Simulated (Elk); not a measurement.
# CmSe2: forms of DFT+U, part 2 of 2

Aim: see how the moments of CmSe2 follow the form and size of the Hubbard term.

Elk 11.2.3 (patched build); PBE; all-electron APW+lo, Dirac cores, scalar-relativistic bands with second-variational spin-orbit coupling.

So far, largest spin moment in the muffin-tin sphere (μB): step 2 (No U) 6.46.

### Step 3. U = 4.00 eV, J = 0.50 eV on Cm f (fully localised)

Level of this step: PBE with U = 4.00 eV, J = 0.50 eV on Cm f; all-electron APW+lo, Dirac cores, scalar-relativistic bands with second-variational spin-orbit coupling (Elk).

Fully localised double counting pushes orbitals towards full or empty, which suits localised shells.

elk.in

```
tasks
  0
  15

xctype
  20

rgkmax
  7.0

nempty
  12

swidth
  0.001

reducebf
  0.7

epsengy
  1e-05

maxscl
  150

lmaxi
  3

spinorb
  .true.

cmagz
  .true.

spinpol
  .true.

tmwrite
  .true.

sppath
  './'

avec
  7.74031820647 0.00000000000 0.00000000000
  0.00000000000 7.74031820647 0.00000000000
  0.00000000000 0.00000000000 15.81511793699

atoms
  2
  'Cm.in'
  2
  0.5000000000 0.0000000000 0.2700000000   0.000000 0.000000 -0.750000
  0.0000000000 0.5000000000 0.7300000000   0.000000 0.000000 0.750000
  'Se.in'
  4
  0.0000000000 0.0000000000 0.0000000000   0.000000 0.000000 0.000000
  0.5000000000 0.5000000000 0.0000000000   0.000000 0.000000 0.000000
  0.5000000000 0.0000000000 0.6300000000   0.000000 0.000000 0.000000
  0.0000000000 0.5000000000 0.3700000000   0.000000 0.000000 0.000000

ngridk
  4 4 2

dft+u
  1 1
  1 3 0.146997 0.018375
```

On the command line:

```bash
$ OMP_NUM_THREADS=16 elk
```

Numbers of over 12 decimals in the logs are rounded to 6 here.

Log:

```text
Warning(gndstate): forces or DFT+U at lmaxo under 8 : 6
  [figures from our tests cut]: type lmaxo 8 and lmaxapw 10
Warning(chksvso): spin-orbit splittings by the second variation are low [figures from our tests cut]: local-orbitals by j (lorbdm 7 and 8, zora) mend levels alone

--- INFO.OUT ---
┌─────────────────────────┐
│ Elk code version 11.2.3 │
└─────────────────────────┘

All units are atomic (Hartree, Bohr, etc.)

┌─────────────────────────────────────────────────┐
│ Ground-state run starting from atomic densities │
└─────────────────────────────────────────────────┘

Lattice vectors :
   7.740318206       0.000000000       0.000000000
   0.000000000       7.740318206       0.000000000
   0.000000000       0.000000000       15.81511794

Species : 1 (Cm)
 muffin-tin radius :    3.000000000
 atomic positions (lattice), magnetic fields (Cartesian) :
  1 :   0.00000000  0.00000000  0.00000000    0.00000000  0.00000000 -0.75000000
  2 :   0.50000000  0.50000000  0.46000000    0.00000000  0.00000000  0.75000000

Species : 2 (Se)
 muffin-tin radius :    2.400000000
 atomic positions (lattice), magnetic fields (Cartesian) :
  1 :   0.50000000  0.00000000  0.73000000    0.00000000  0.00000000  0.00000000
  2 :   0.00000000  0.50000000  0.73000000    0.00000000  0.00000000  0.00000000
  3 :   0.00000000  0.00000000  0.36000000    0.00000000  0.00000000  0.00000000
  4 :   0.50000000  0.50000000  0.10000000    0.00000000  0.00000000  0.00000000

Total number of atoms per unit cell :    6
Total muffin-tin volume :    457.8180142
 ratio of muffin-tin to unit cell volume :   0.4831731721

Spin treatment :
 spin-polarised
 spin-orbit coupling
 global magnetic field (Cartesian) :    0.000000000       0.000000000       0.000000000
 collinear magnetisation in z-direction

Number of Bravais lattice symmetries :   16
Number of crystal symmetries         :    8
Crystal has no inversion symmetry
Complex Hermitian eigensolver will be used

k-point grid :      4     4     2
k-point offset :    0.000000000       0.000000000       0.000000000
k-point set is reduced with full crystal symmetry group
Total number of k-points :       12

Muffin-tin radius times maximum |G+k| :    7.000000000
 using average radius
Maximum |G+k| for APW functions       :    2.692307692
Maximum (1/2)|G+k|²                   :    3.624260355
Maximum |G| for potential and density :    12.00000000
Constant for pseudocharge density :    9
 order of it for each species :   16  16
 order of it for pair densities of each species (exact exchange by exxq0 0: 16) :   13   8
Radial integration step length :    1

G-vector grid sizes :     30    30    63
Number of G-vectors :    27669

Maximum angular momentum used for
 APW functions            :    8
 outer part of muffin-tin :    6

Number of empty states         :     72
Total number of valence states :    246
Total number of core states    :    228

Third-order local-orbitals added for an l without core states : T
Total number of local-orbitals :    134

Exchange-correlation functional :     20     0     0
 Perdew-Burke-Ernzerhof, Phys. Rev. Lett. 77, 3865 (1996)
 gradient requirement :    1
 generalised gradient approximation (GGA)

DFT+U calculation
 fully localised limit (FLL)
 see Phys. Rev. B 52, R5467 (1995)
 species : 1 (Cm), l = 3, U =   0.14699700, J =   0.01837500

Smearing type :    3
 Fermi-Dirac
Smearing width :   0.1000000000E-02
Effective electronic temperature (K) :    315.7750248

Mixing type :    3
 Broyden mixing, J. Phys. A: Math. Gen. 17, L317 (1984)

Kohn-Sham potential initialised from atomic data

┌──────────────────────────────┐
│ Self-consistent loop started │
└──────────────────────────────┘

[... earlier loops left out ...]

┌──────────────────┐
│ Loop number : 39 │
└──────────────────┘

Energies :
 Fermi                       :     0.280552
 sum of occupied eigenvalues :     -45362.508336605
 electron kinetic            :      88949.589341985
 core electron kinetic       :      87725.377500634
 Coulomb                     :     -160014.57935434
 Coulomb potential           :     -132494.78260126
 nuclear-nuclear             :     -5459.6410716932
 electron-nuclear            :     -176712.11645207
 Hartree                     :      22157.178169418
 Madelung                    :     -93767.188053712
 xc potential                :     -1816.4822243943
 xc effective B-field        :    -0.832890
 external B-field            :      0.000000
 exchange                    :     -1371.4033735802
 correlation                 :     -18.875817912234
 DFT+U                       :     0.910619
 electron entropic           :    -0.66793647483474E-05
 total energy                :     -72454.358591071
 (external B-field energy excluded from total)

Density of states at Fermi energy :    1.019302701
 (states/Hartree/unit cell)

Estimated indirect band gap :   0.1092961879E-01
 from k-point 8 to k-point 1
Estimated direct band gap   :   0.2409174893E-01
 at k-point 1

Charges :
 core                        :    228.0000000
 valence                     :    100.0000000
 interstitial                :    9.620240469
 muffin-tins (core leakage)
  species : 1 (Cm)
   atom 1                    :    94.14912474     (  0.3521968677E-04)
   atom 2                    :    94.14912474     (  0.3521968677E-04)
  species : 2 (Se)
   atom 1                    :    32.45782678     (  0.5790312805E-04)
   atom 2                    :    32.45782678     (  0.5790312805E-04)
   atom 3                    :    32.58292825     (  0.5861606997E-04)
   atom 4                    :    32.58292825     (  0.5861606997E-04)
 total in muffin-tins        :    318.3797595
 total calculated charge     :    327.9991138
 total charge                :    328.0000000
 error                       :   0.8861753471E-03

Moments :
 interstitial                :   0.1479183714E-14
 muffin-tins
  species : 1 (Cm)
   atom 1                    :    6.279727143
   atom 2                    :   -6.279727143
  species : 2 (Se)
   atom 1                    :  -0.1120815613E-20
   atom 2                    :  -0.1120815613E-20
   atom 3                    :   0.2657809672E-01
   atom 4                    :  -0.2657809672E-01
 total in muffin-tins        :  -0.8916478667E-15
 total moment                :   0.5875358478E-15

┌──────────────────────────────┐
│ Self-consistent loop stopped │
└──────────────────────────────┘

Warning : forces or DFT+U at lmaxo under 8 : 6

Wrote STATE.OUT
```

The job ended after 7.5 min (16 threads of Arm Neoverse N1, shared host; peak memory 3.5 GiB).

Spin moment in the muffin-tin sphere by atom:

| atom | spin moment in the muffin-tin sphere (μB) |
| --- | --- |
| Cm1 | 6.28 |
| Cm2 | -6.28 |
| Se3 | 0.00 |
| Se4 | 0.00 |
| Se5 | 0.03 |
| Se6 | -0.03 |

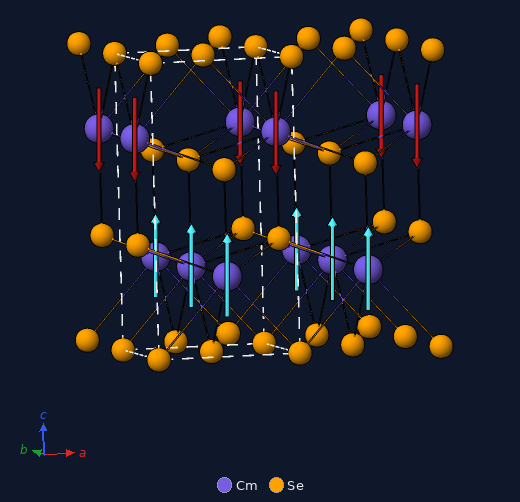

Spin moment in the muffin-tin sphere as arrows, the longest 6.28 μB. Up and down stand for the sign. Arrows give size and sign along the axis of quantisation, drawn up and down the page. The two directions have two colours. 2×2×1 cells are drawn. Some periodic images of atoms are drawn too.

Numbers from this step:

- density of states at the Fermi level: 0.03746 states/eV/cell
- moment between the spheres: 0 μB
- magnetization: 0 μB
- final state: antiferromagnetic

The largest spin moment is -0.18 μB from that of the first run.

Orbital moment <L> in the sphere by atom:

| atom | x (μB) | y (μB) | z (μB) | size |
| --- | --- | --- | --- | --- |
| Cm1 | 0.000 | 0.000 | 0.333 | 0.333 |
| Cm2 | 0.000 | 0.000 | -0.333 | 0.333 |
| Se3 | 0.000 | 0.000 | 0.000 | 0.000 |
| Se4 | 0.000 | 0.000 | 0.000 | 0.000 |
| Se5 | 0.000 | 0.000 | 0.000 | 0.000 |
| Se6 | 0.000 | 0.000 | 0.000 | 0.000 |

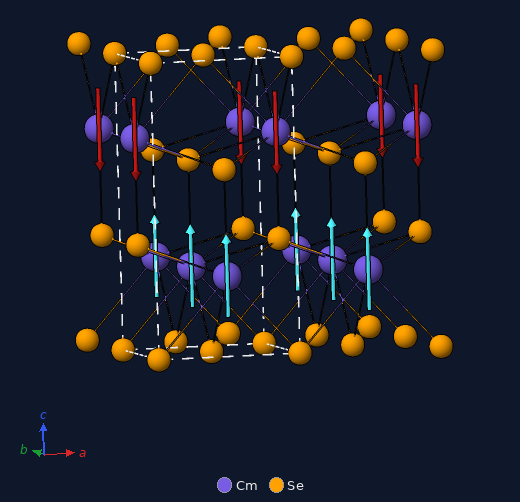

Orbital moment <L> in the sphere as arrows, the longest 0.333 μB. The two directions have two colours. 2×2×1 cells are drawn. Some periodic images of atoms are drawn too.

FDU.OUT:

```text

   1   3 : species, l
  0.1469970000     : F^(0)
  0.2190218280     : F^(2)
  0.1463390288     : F^(4)
  0.1082670863     : F^(6)
  0.1469970000     : U
  0.1837500000E-01 : J
```

In eV, for the first corrected species: U = 4.00, J = 0.50.

Tensor moments of the density matrix of the first corrected atom (TENSMOM.OUT, the program's normalisation), largest first:

| k | p | r | magnitude | energy (Ha) |
| --- | --- | --- | --- | --- |
| 0 | 0 | 0 | 7.062 | -0.00202 |
| 0 | 1 | 1 | 6.120 | -0.172 |
| 1 | 1 | 0 | 2.460 | -0.0381 |
| 1 | 1 | 2 | 1.488 | -0.0139 |
| 2 | 1 | 3 | 0.5050 | -0.00148 |
| 2 | 1 | 1 | 0.2157 | -2.7e-4 |
| 1 | 0 | 1 | 0.1716 | -1.9e-4 |
| 3 | 1 | 4 | 0.1461 | -9.8e-5 |
| 2 | 0 | 2 | 0.08114 | 2.0e-7 |
| 4 | 0 | 4 | 0.04737 | -7.3e-6 |

Here k is the rank of the orbital part, p = 1 marks spin, 000 is the shell's charge, 011 its spin, 101 its orbital moment and 110 the spin–orbit term.

### Step 4. U = 2.00 eV, J = 0.50 eV on Cm f (around mean field)

Around-mean-field double counting counts from equal filling of a spin's orbitals, which suits more itinerant shells.

elk.in: that of step 3 with these lines changed.

```diff
@@ -65,3 +65,3 @@
 dft+u
-  1 1
-  1 3 0.146997 0.018375
+  2 1
+  1 3 0.073499 0.018375
```

On the command line:

```bash
$ OMP_NUM_THREADS=16 elk
```

Log:

```text
Warning(gndstate): forces or DFT+U at lmaxo under 8 : 6
  [figures from our tests cut]: type lmaxo 8 and lmaxapw 10
Warning(chksvso): spin-orbit splittings by the second variation are low [figures from our tests cut]: local-orbitals by j (lorbdm 7 and 8, zora) mend levels alone

--- INFO.OUT ---
┌─────────────────────────┐
│ Elk code version 11.2.3 │
└─────────────────────────┘

All units are atomic (Hartree, Bohr, etc.)

┌─────────────────────────────────────────────────┐
│ Ground-state run starting from atomic densities │
[...]
interstitial                :   0.3083047088E-16
 muffin-tins
  species : 1 (Cm)
   atom 1                    :   -3.211262313
   atom 2                    :    3.211262313
  species : 2 (Se)
   atom 1                    :   0.2293675029E-21
   atom 2                    :   0.2293675029E-21
   atom 3                    :  -0.4504463691E-02
   atom 4                    :   0.4504463691E-02
 total in muffin-tins        :   0.1734723476E-17
 total moment                :   0.3256519435E-16

┌──────────────────────────────┐
│ Self-consistent loop stopped │
└──────────────────────────────┘

Warning : forces or DFT+U at lmaxo under 8 : 6

Wrote STATE.OUT

[key lines of the parts left out:]
total energy                :     -72454.465210399
```

The job ended after 11 min (16 threads; peak memory 3.4 GiB; 2.9 h of CPU time).

Read from the output:

* density of states at the Fermi level: 0.08527 states/eV/cell
* moment between the spheres: 0 μB
* magnetization: 0 μB
* final state: antiferromagnetic
* largest moment: 3.211 μB

The seeded moments ended reversed as a whole, which leaves the pattern as it was.

The largest spin moment is -3.25 μB from that of the first run.

### Step 5. A Yukawa screening of 3 1/bohr on Cm f (fully localised)

Only the screening constant of the Yukawa potential is typed; U and J both come out of the radial functions.

elk.in: that of step 4 with these lines changed.

```diff
@@ -65,3 +65,3 @@
 dft+u
-  2 1
-  1 3 0.073499 0.018375
+  1 4
+  1 3 3.000000
```

On the command line:

```bash
$ OMP_NUM_THREADS=16 elk
```

Log:

```text
Warning(gndstate): forces or DFT+U at lmaxo under 8 : 6
  [figures from our tests cut]: type lmaxo 8 and lmaxapw 10
Warning(chksvso): spin-orbit splittings by the second variation are low [figures from our tests cut]: local-orbitals by j (lorbdm 7 and 8, zora) mend levels alone

--- INFO.OUT ---
┌─────────────────────────┐
│ Elk code version 11.2.3 │
└─────────────────────────┘

All units are atomic (Hartree, Bohr, etc.)

┌─────────────────────────────────────────────────┐
│ Ground-state run starting from atomic densities │
[...]
interstitial                :  -0.2241205426E-16
 muffin-tins
  species : 1 (Cm)
   atom 1                    :    6.345187021
   atom 2                    :   -6.345187021
  species : 2 (Se)
   atom 1                    :   0.4973206236E-20
   atom 2                    :   0.4973206236E-20
   atom 3                    :   0.1413336813E-01
   atom 4                    :  -0.1413336813E-01
 total in muffin-tins        :  -0.1776356839E-14
 total moment                :  -0.1798768894E-14

┌──────────────────────────────┐
│ Self-consistent loop stopped │
└──────────────────────────────┘

Warning : forces or DFT+U at lmaxo under 8 : 6

Wrote STATE.OUT

[key lines of the parts left out:]
total energy                :     -72454.370597982
```

Elapsed: 5.8 min, on 16 threads; peak memory 3.5 GiB; 90 min of CPU time.

This step gave:

- density of states at the Fermi level: 0.02316 states/eV/cell
- moment between the spheres: 0 μB
- magnetization: 0 μB
- final state: antiferromagnetic
- largest moment: 6.345 μB

The largest spin moment is -0.12 μB from that of the first run.

FDU.OUT:

```text

   1   3 : species, l
  0.6198746997E-01 : F^(0)
  0.1680801140     : F^(2)
  0.1667293539     : F^(4)
  0.1442851492     : F^(6)
  0.6198746997E-01 : U
  0.1812811561E-01 : J
   3.000000000     : screening length λ
```

In eV, for the first corrected species: U = 1.69, J = 0.49.

### Step 6. U = 2.00 eV, J = 0.50 eV on Cm f (fully localised)

The same form with other values shows how far the result hangs on them.

elk.in: that of step 5 with these lines changed.

```diff
@@ -65,3 +65,3 @@
 dft+u
-  1 4
-  1 3 3.000000
+  1 1
+  1 3 0.073499 0.018375
```

On the command line:

```bash
$ OMP_NUM_THREADS=16 elk
```

Log:

```text
Warning(gndstate): failed to reach self-consistency after 150 loops
Warning(gndstate): forces or DFT+U at lmaxo under 8 : 6
  [figures from our tests cut]: type lmaxo 8 and lmaxapw 10
Warning(chksvso): spin-orbit splittings by the second variation are low [figures from our tests cut]: local-orbitals by j (lorbdm 7 and 8, zora) mend levels alone

--- INFO.OUT ---
┌─────────────────────────┐
│ Elk code version 11.2.3 │
└─────────────────────────┘

All units are atomic (Hartree, Bohr, etc.)

[...]
interstitial                :  -0.1576701620E-16
 muffin-tins
  species : 1 (Cm)
   atom 1                    :   -2.326478280
   atom 2                    :    2.326478280
  species : 2 (Se)
   atom 1                    :   0.3744384416E-20
   atom 2                    :   0.3744384416E-20
   atom 3                    :  -0.1199789817E-01
   atom 4                    :   0.1199789817E-01
 total in muffin-tins        :   0.4440892099E-15
 total moment                :   0.4283221937E-15

┌──────────────────────────────┐
│ Self-consistent loop stopped │
└──────────────────────────────┘

Warning : forces or DFT+U at lmaxo under 8 : 6

Wrote STATE.OUT

[key lines of the parts left out:]
total energy                :     -72454.274439375
```

The job ended after 31 min (16 threads; peak memory 3.6 GiB).

The run stopped without converging, so none of its numbers is a property of the system.

More loops from the saved state are the next try.

After 150 loops the RMS change of the potential stands at 4e-06 Ha, and it does not fall steadily.

### Step 7. Side by side

| Hubbard term | state | largest spin moment (μB) | its orbital moment (μB) | CPU time |
| --- | --- | --- | --- | --- |
| none | antiferromagnetic | 6.460 | 0.228 | 80 min |
| U = 4.00 eV, J = 0.50 eV on Cm f (fully localised) | antiferromagnetic | 6.280 | 0.333 | 2.1 h |
| U = 2.00 eV, J = 0.50 eV on Cm f (around mean field) | antiferromagnetic | 3.211 | 1.761 | 2.9 h |
| a Yukawa screening of 3 1/bohr on Cm f (fully localised) | antiferromagnetic | 6.345 | 0.287 | 90 min |

### Step 8. Outcome

```json
{"range of the spin moment": "3.21 to 6.46 μB", "range of the orbital moment": "0.23 to 1.8 μB"}
```

What this shows: Over the forms that converged the largest spin moment runs from 3.21 to 6.46 μB. 1 did not converge and is missing. Against no U, U = 4.00 eV, J = 0.50 eV on Cm f in the fully localised form lowers the moment by 0.18 μB. It enlarges the orbital moment by a factor of 1.5. Total energies under different Hubbard terms can't be compared. Open f shells have many stationary orbital fillings, so the state need not be the lowest. With a GGA and lmaxo under 10 this build's totals carry angular errors that reach some ten meV an atom in oxides, so smaller differences are in doubt.

[Logs and program files are shortened in this print: banners, set-up blocks, solver, clock and traceback lines can be left out without a mark of their own.]

[Logs are printed without paths, hosts, clocks, repeated set-up lines and the standing remarks that a program may print on its own settings, such as how far it seeks lower states.]

[Hosts, paths, dates, database ids (printed as entryN), source tags and the programs' standing remarks are cut or masked in the printed files.]

[Where a cell is said to come from a database of computed structures, the database is the Materials Project.]
